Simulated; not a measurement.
**GaH (triplet): from Hartree-Fock to the top rungs at distance Ga1–H2 = 2.620 Å, cc-pVQZ**

Aim: climb from Hartree-Fock through coupled cluster and multireference methods for GaH (triplet) at one geometry and basis, and see what each rung misses.

Computed with an electronic-structure code, Gaussian basis. Level: cc-pVQZ, core rule «outside noble gas», up to 14 orbitals frozen.

To be run: UHF; CCSD(T) on ROHF; CCSD(T) on UHF; BCCD(T) on ROHF; CCSDT(Q) on ROHF; CCSDT(Q) on UHF; CASSCF and NEVPT2, 4 electrons in 5 orbitals; Full CI; Full CI in the symmetry of the determinant.

22 further runs of the same task are left out: 3 for a known fault of the program, 15 that didn't finish, 4 set aside as unsound or not needed.

**1. What is computed**

The geometry derives from a PBE0/def2-TZVP stationary point (not a proven minimum). One bond is set to the value named and the two fragments are kept rigid. No spin-orbit coupling is included. The filled d shell of Ga may be among the frozen orbitals whatever the setting's name suggests; the logs give the count.

2 atoms, charge 0, spin multiplicity 3.

Atoms are counted from 1 here; the program's logs count them from 0.

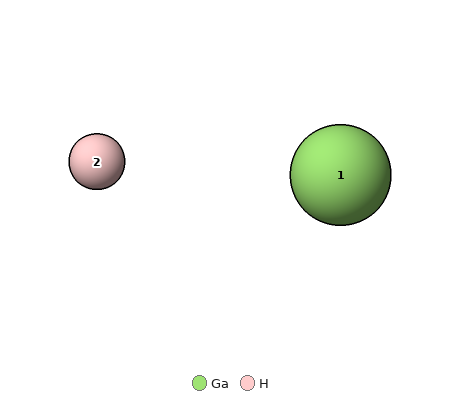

The structure; gallium green, hydrogen pink; atoms are numbered from 1 in the order of the file.

In the tables R marks a restricted open-shell determinant and U an unrestricted one; 'valence' is the active space of 4 electrons in 5 orbitals; energies count from the table's Hartree-Fock row.

**2. UHF**

File in.yaml:

```yaml
crystal:
  periodic: [false, false, false]
  atoms:
    - {symbol: Ga, position_ang: [0.000000, 0.000000, 0.000000]}
    - {symbol: H, position_ang: [0.000000, 0.000000, 2.620000]}
basis:
  gaussian: {orbitals: cc-pVQZ}
magnetization: {spin_polarized: true, initial_magnetization: 2}
hamiltonian: {xc: hf}
output: {orbitals: {seedname: orbitals}}
```

Command:

```
$ dft run in.yaml --threads 1 --pin off --events-out ev --progress --plain --max-ram 2393MiB
```

The log of the run:

```text
Functional definition: HF
  name "HF"
  cite "Fock, Z. Phys. 61, 126 (1930) doi:10.1007/BF01340294"
  parent pbe
  exchange = exact_x
  correlation = 0
619 factors; their error is unknown
mean field evaluation 1: about -52346.2581 eV, gradient 4.8e0 eV
mean field evaluation 2: about -52346.7382 eV, gradient 2.6e0 eV
mean field evaluation 4: about -52346.9061 eV, gradient 1.9e-1 eV
mean field evaluation 8: about -52348.2822 eV, gradient 1.4e-1 eV
mean field evaluation 16: about -52347.6283 eV, gradient 5.0e0 eV
mean field evaluation 32: about -52347.6059 eV, gradient 4.1e-1 eV
mean field evaluation 64: about -52347.9277 eV, gradient 1.2e0 eV
mean field -52348.28236120 eV, -1923.7638938339 hartree, gradient 2.5e-5 eV, S^2 2.026876; 4 other end points of the search recorded, 0 dependent functions left out
reference -52348.28236120 eV, -1923.7638938339 hartree; 17, 15 occupied and 81, 83 virtual orbitals, 619 factors
Total energy: -52348.28236120 eV, -1923.7638938339 hartree
```

Run time: 2.7 s. Hardware: 1 thread of Arm Neoverse V2, shared host.

From the report: ⟨S²⟩ of the determinant 2.027 (pure triplet: 2.00).

**3. CCSD(T) on ROHF**

File in.yaml:

```yaml
crystal:
  periodic: [false, false, false]
  atoms:
    - {symbol: Ga, position_ang: [0.000000, 0.000000, 0.000000]}
    - {symbol: H, position_ang: [0.000000, 0.000000, 2.620000]}
basis:
  gaussian: {orbitals: cc-pVQZ}
magnetization: {spin_polarized: false, initial_magnetization: 2}
correlation: {method: ccsd_t, electrons: outside_noble_gas}
```

Same command.

The log of the run:

```text
Functional definition: HF
  name "HF"
  cite "Fock, Z. Phys. 61, 126 (1930) doi:10.1007/BF01340294"
  parent pbe
  exchange = exact_x
  correlation = 0
598 factors; integrals over basis functions are off by at most 1.8e-3 eV
mean field evaluation 1: about -52347.3287 eV, gradient 5.0e0 eV
mean field evaluation 2: about -52347.3295 eV, gradient 5.0e0 eV
mean field evaluation 4: about -52348.1686 eV, gradient 1.3e0 eV
mean field evaluation 8: about -52348.1732 eV, gradient 1.9e-4 eV
mean field evaluation 16: about -52348.1649 eV, gradient 1.3e0 eV
mean field evaluation 32: about -52348.1732 eV, gradient 2.5e-6 eV
mean field evaluation 64: about -52348.1662 eV, gradient 2.5e-1 eV
mean field evaluation 96: about -52347.4860 eV, gradient 1.3e0 eV
mean field evaluation 128: about -52348.1732 eV, gradient 3.8e-3 eV
mean field evaluation 160: about -52348.1731 eV, gradient 7.7e-2 eV
mean field evaluation 192: about -52343.9465 eV, gradient 8.5e-4 eV
mean field evaluation 224: about -52343.7676 eV, gradient 5.3e0 eV
mean field -52348.17318531 eV, -1923.7598816939 hartree, gradient 2.0e-6 eV, S^2 2.000000; 10 other end points of the search recorded, 0 dependent functions left out
mean field evaluation 256: about -52348.2876 eV, gradient 2.5e-3 eV
determinant -52348.17318531 eV, -1923.7598816939 hartree, with singles and doubles -52349.74406132 eV, -1923.8176103224 hartree
determinant -52347.50097523 eV, -1923.7351784292 hartree, with singles and doubles -52349.05644323 eV, -1923.7923408236 hartree
14 core orbitals not correlated: weight in the atoms' cores, before any rotation towards them, 1.000 or more for the frozen orbitals, at most 0.000 for the correlated occupied ones
reference -52348.17318531 eV, -1923.7598816939 hartree; 3, 1 occupied and 81, 83 virtual orbitals, 598 factors
second order -1.09568317 eV of doubles, -0.05560021 eV of singles
cycle   1  -1.49138456 eV  change   -9.2e-2 eV  update   2.2e-2
cycle   2  -1.50060215 eV  change   -9.2e-3 eV  update   6.5e-3
cycle   3  -1.50480401 eV  change   -4.2e-3 eV  update   3.5e-3
cycle   4  -1.50616658 eV  change   -1.4e-3 eV  update   1.5e-3
cycle   5  -1.50677029 eV  change   -6.0e-4 eV  update   8.7e-4
cycle   6  -1.50698499 eV  change   -2.1e-4 eV  update   4.5e-4
cycle   7  -1.50729818 eV  change   -3.1e-4 eV  update   2.6e-4
cycle   8  -1.50740208 eV  change   -1.0e-4 eV  update   1.1e-4
cycle   9  -1.50742354 eV  change   -2.1e-5 eV  update   3.5e-5
cycle  10  -1.50743471 eV  change   -1.1e-5 eV  update   1.3e-5
cycle  11  -1.50743304 eV  change    1.7e-6 eV  update   5.0e-6
cycle  12  -1.50743309 eV  change   -5.2e-8 eV  update   2.3e-6
perturbative correction -0.03829513 eV, -0.0014073203 hartree
Total energy: -52349.71891354 eV, -1923.8166861585 hartree
```

It took 9 s on 1 thread of Arm Neoverse V2, shared host; peak memory 0.34 GiB.

From the report: correlation -1.5457 eV; T1 0.034; largest double amplitude 0.08.

**4. CCSD(T) on UHF**

Changes to in.yaml since step 3:

```diff
@@ -7,3 +7,3 @@
   gaussian: {orbitals: cc-pVQZ}
-magnetization: {spin_polarized: false, initial_magnetization: 2}
+magnetization: {spin_polarized: true, initial_magnetization: 2}
 correlation: {method: ccsd_t, electrons: outside_noble_gas}
```

The command is unchanged.

The log of the run:

```text
Functional definition: HF
  name "HF"
  cite "Fock, Z. Phys. 61, 126 (1930) doi:10.1007/BF01340294"
  parent pbe
  exchange = exact_x
  correlation = 0
598 factors; integrals over basis functions are off by at most 1.8e-3 eV
mean field evaluation 1: about -52347.6396 eV, gradient 4.8e0 eV
mean field evaluation 2: about -52347.6402 eV, gradient 4.8e0 eV
mean field evaluation 4: about -52348.2794 eV, gradient 8.7e-1 eV
mean field evaluation 8: about -52348.2831 eV, gradient 1.4e-3 eV
mean field evaluation 16: about -52348.2831 eV, gradient 2.2e-1 eV
mean field evaluation 32: about -52347.5711 eV, gradient 5.2e-4 eV
mean field evaluation 64: about -52347.5711 eV, gradient 6.1e-2 eV
mean field evaluation 96: about -52347.5711 eV, gradient 8.2e-4 eV
mean field evaluation 128: about -52348.2857 eV, gradient 1.8e-1 eV
mean field -52348.28309939 eV, -1923.7639209617 hartree, gradient 1.8e-6 eV, S^2 2.026876; 9 other end points of the search recorded, 0 dependent functions left out
determinant -52348.28309939 eV, -1923.7639209617 hartree, with singles and doubles -52349.74613560 eV, -1923.8176865511 hartree
determinant -52347.57112421 eV, -1923.7377563566 hartree, with singles and doubles -52349.05940186 eV, -1923.7924495515 hartree
14 core orbitals not correlated: weight in the atoms' cores, before any rotation towards them, 1.000 or more for the frozen orbitals, at most 0.000 for the correlated occupied ones
reference -52348.28309939 eV, -1923.7639209617 hartree; 3, 1 occupied and 81, 83 virtual orbitals, 598 factors
second order -1.04106453 eV of doubles, -0.00000000 eV of singles
cycle   1  -1.39216618 eV  change   -9.2e-2 eV  update   2.1e-2
cycle   2  -1.39990904 eV  change   -7.7e-3 eV  update   6.1e-3
cycle   3  -1.40352056 eV  change   -3.6e-3 eV  update   3.3e-3
cycle   4  -1.40482860 eV  change   -1.3e-3 eV  update   1.5e-3
cycle   5  -1.40535206 eV  change   -5.2e-4 eV  update   9.1e-4
cycle   6  -1.40543000 eV  change   -7.8e-5 eV  update   4.9e-4
cycle   7  -1.40559849 eV  change   -1.7e-4 eV  update   2.3e-4
cycle   8  -1.40570212 eV  change   -1.0e-4 eV  update   1.0e-4
cycle   9  -1.40574096 eV  change   -3.9e-5 eV  update   3.9e-5
cycle  10  -1.40576476 eV  change   -2.4e-5 eV  update   1.5e-5
cycle  11  -1.40576725 eV  change   -2.5e-6 eV  update   5.4e-6
cycle  12  -1.40576761 eV  change   -3.6e-7 eV  update   2.2e-6
perturbative correction -0.03490277 eV, -0.0012826531 hartree
Total energy: -52349.72376976 eV, -1923.8168646216 hartree
```

Wall time 7 s (1 thread of Arm Neoverse V2, shared host); peak memory 0.34 GiB.

From the report: ⟨S²⟩ of the determinant 2.027 (pure triplet: 2.00); correlation -1.4407 eV; T1 0.020; largest double amplitude 0.08.

**5. BCCD(T) on ROHF**

File in.yaml:

```yaml
crystal:
  periodic: [false, false, false]
  atoms:
    - {symbol: Ga, position_ang: [0.000000, 0.000000, 0.000000]}
    - {symbol: H, position_ang: [0.000000, 0.000000, 2.620000]}
basis:
  gaussian: {orbitals: cc-pVQZ}
magnetization: {spin_polarized: false, initial_magnetization: 2}
correlation: {method: bccd_t, electrons: outside_noble_gas}
```

Same command.

The log of the run:

```text
Functional definition: HF
  name "HF"
  cite "Fock, Z. Phys. 61, 126 (1930) doi:10.1007/BF01340294"
  parent pbe
  exchange = exact_x
  correlation = 0
598 factors; integrals over basis functions are off by at most 1.8e-3 eV
mean field evaluation 1: about -52347.3287 eV, gradient 5.0e0 eV
mean field evaluation 2: about -52347.3295 eV, gradient 5.0e0 eV
mean field evaluation 4: about -52348.1686 eV, gradient 1.3e0 eV
mean field evaluation 8: about -52348.1732 eV, gradient 1.9e-4 eV
mean field evaluation 16: about -52348.1649 eV, gradient 1.3e0 eV
mean field evaluation 32: about -52348.1732 eV, gradient 2.5e-6 eV
mean field evaluation 64: about -52348.1662 eV, gradient 2.5e-1 eV
mean field evaluation 96: about -52347.4860 eV, gradient 1.3e0 eV
mean field evaluation 128: about -52348.1732 eV, gradient 3.8e-3 eV
mean field evaluation 160: about -52348.1731 eV, gradient 7.7e-2 eV
mean field evaluation 192: about -52343.9465 eV, gradient 8.5e-4 eV
mean field evaluation 224: about -52343.7676 eV, gradient 5.3e0 eV
mean field -52348.17318531 eV, -1923.7598816939 hartree, gradient 2.0e-6 eV, S^2 2.000000; 10 other end points of the search recorded, 0 dependent functions left out
mean field evaluation 256: about -52348.2876 eV, gradient 2.5e-3 eV
determinant -52348.17318531 eV, -1923.7598816939 hartree, with singles and doubles -52349.74406132 eV, -1923.8176103224 hartree
determinant -52347.50097523 eV, -1923.7351784292 hartree, with singles and doubles -52349.05644323 eV, -1923.7923408236 hartree
14 core orbitals not correlated: weight in the atoms' cores, before any rotation towards them, 1.000 or more for the frozen orbitals, at most 0.000 for the correlated occupied ones
reference -52348.17318531 eV, -1923.7598816939 hartree; 3, 1 occupied and 81, 83 virtual orbitals, 598 factors
second order -1.09568317 eV of doubles, -0.05560021 eV of singles
cycle   1  -1.49836131 eV  change   -9.9e-2 eV  update   2.3e-2
cycle   2  -1.50581632 eV  change   -7.5e-3 eV  update   7.4e-3
cycle   3  -1.50782881 eV  change   -2.0e-3 eV  update   4.4e-3
cycle   4  -1.50818525 eV  change   -3.6e-4 eV  update   2.1e-3
cycle   5  -1.50803808 eV  change    1.5e-4 eV  update   1.0e-3
cycle   6  -1.50811759 eV  change   -8.0e-5 eV  update   5.0e-4
cycle   7  -1.50834073 eV  change   -2.2e-4 eV  update   3.0e-4
cycle   8  -1.50846750 eV  change   -1.3e-4 eV  update   1.5e-4
cycle   9  -1.50852024 eV  change   -5.3e-5 eV  update   5.7e-5
cycle  10  -1.50853916 eV  change   -1.9e-5 eV  update   2.2e-5
cycle  11  -1.50854039 eV  change   -1.2e-6 eV  update   9.2e-6
cycle  12  -1.50854115 eV  change   -7.6e-7 eV  update   4.2e-6
perturbative correction -0.03706867 eV, -0.0013622487 hartree
Total energy: -52349.71879513 eV, -1923.8166818073 hartree
```

Run time: 11 s. Hardware: 1 thread of Arm Neoverse V2, shared host; peak memory 0.44 GiB.

From the report: correlation -1.5456 eV; largest double amplitude 0.08.

**6. CCSDT(Q) on ROHF**

Changes to in.yaml since step 5:

```diff
@@ -8,2 +8,2 @@
 magnetization: {spin_polarized: false, initial_magnetization: 2}
-correlation: {method: bccd_t, electrons: outside_noble_gas}
+correlation: {method: ccsdt_q, electrons: outside_noble_gas}
```

The command is unchanged.

The log of the run:

```text
Functional definition: HF
  name "HF"
  cite "Fock, Z. Phys. 61, 126 (1930) doi:10.1007/BF01340294"
  parent pbe
  exchange = exact_x
  correlation = 0
1082 factors; integrals over basis functions are off by at most 2.3e-7 eV
mean field evaluation 1: about -52347.3269 eV, gradient 5.0e0 eV
mean field evaluation 2: about -52347.3295 eV, gradient 5.0e0 eV
mean field evaluation 4: about -52348.1678 eV, gradient 1.3e0 eV
mean field evaluation 8: about -52348.1732 eV, gradient 1.9e-4 eV
mean field evaluation 16: about -52348.1634 eV, gradient 1.3e0 eV
mean field evaluation 32: about -52348.1732 eV, gradient 2.7e-6 eV
mean field evaluation 64: about -52348.1661 eV, gradient 2.5e-1 eV
mean field evaluation 96: about -52347.5009 eV, gradient 7.0e-2 eV
mean field evaluation 128: about -52348.1732 eV, gradient 5.1e-4 eV
mean field evaluation 160: about -52348.1732 eV, gradient 9.5e-3 eV
mean field evaluation 192: about -52344.1480 eV, gradient 6.5e0 eV
mean field evaluation 224: about -52343.9428 eV, gradient 1.3e0 eV
mean field -52348.17318871 eV, -1923.7598818187 hartree, gradient 2.3e-6 eV, S^2 2.000000; 10 other end points of the search recorded, 0 dependent functions left out
mean field evaluation 256: about -52347.5774 eV, gradient 9.0e-3 eV
determinant -52348.17318871 eV, -1923.7598818187 hartree, with singles and doubles -52349.74406889 eV, -1923.8176106005 hartree
determinant -52347.50097549 eV, -1923.7351784387 hartree, with singles and doubles -52349.05645133 eV, -1923.7923411215 hartree
14 core orbitals not correlated: weight in the atoms' cores, before any rotation towards them, 1.000 or more for the frozen orbitals, at most 0.000 for the correlated occupied ones
reference -52348.17318871 eV, -1923.7598818187 hartree; 3, 1 occupied and 81, 83 virtual orbitals, 1082 factors
second order -1.09569040 eV of doubles, -0.05560008 eV of singles
cycle   1  -1.36553735 eV  change   -2.1e-1 eV  update   5.6e-2
cycle   2  -1.54117613 eV  change   -1.8e-1 eV  update   2.8e-2
cycle   3  -1.54241883 eV  change   -1.2e-3 eV  update   9.6e-3
cycle   4  -1.55194768 eV  change   -9.5e-3 eV  update   6.7e-3
cycle   5  -1.55668770 eV  change   -4.7e-3 eV  update   4.1e-3
cycle   6  -1.55528187 eV  change    1.4e-3 eV  update   1.9e-3
cycle   7  -1.55636351 eV  change   -1.1e-3 eV  update   9.1e-4
cycle   8  -1.55719094 eV  change   -8.3e-4 eV  update   4.5e-4
cycle   9  -1.55706371 eV  change    1.3e-4 eV  update   2.2e-4
cycle  10  -1.55708922 eV  change   -2.6e-5 eV  update   8.4e-5
cycle  11  -1.55707195 eV  change    1.7e-5 eV  update   3.9e-5
cycle  12  -1.55707243 eV  change   -4.9e-7 eV  update   2.1e-5
cycle  13  -1.55707124 eV  change    1.2e-6 eV  update   9.1e-6
cycle  14  -1.55706807 eV  change    3.2e-6 eV  update   3.4e-6
cycle  15  -1.55706715 eV  change    9.2e-7 eV  update   1.2e-6
cycle  16  -1.55706691 eV  change    2.4e-7 eV  update   5.9e-7
cycle  17  -1.55706694 eV  change   -2.3e-8 eV  update   2.4e-7
perturbative correction -0.00033951 eV, -0.0000124767 hartree
Total energy: -52349.73059515 eV, -1923.8171154500 hartree
```

Run time: 67 s. Hardware: 1 thread of Arm Neoverse V2, shared host; peak memory 1 GiB.

From the report: correlation -1.5574 eV; T1 0.035; largest double amplitude 0.08.

(Part 1 of 2 ends here.)
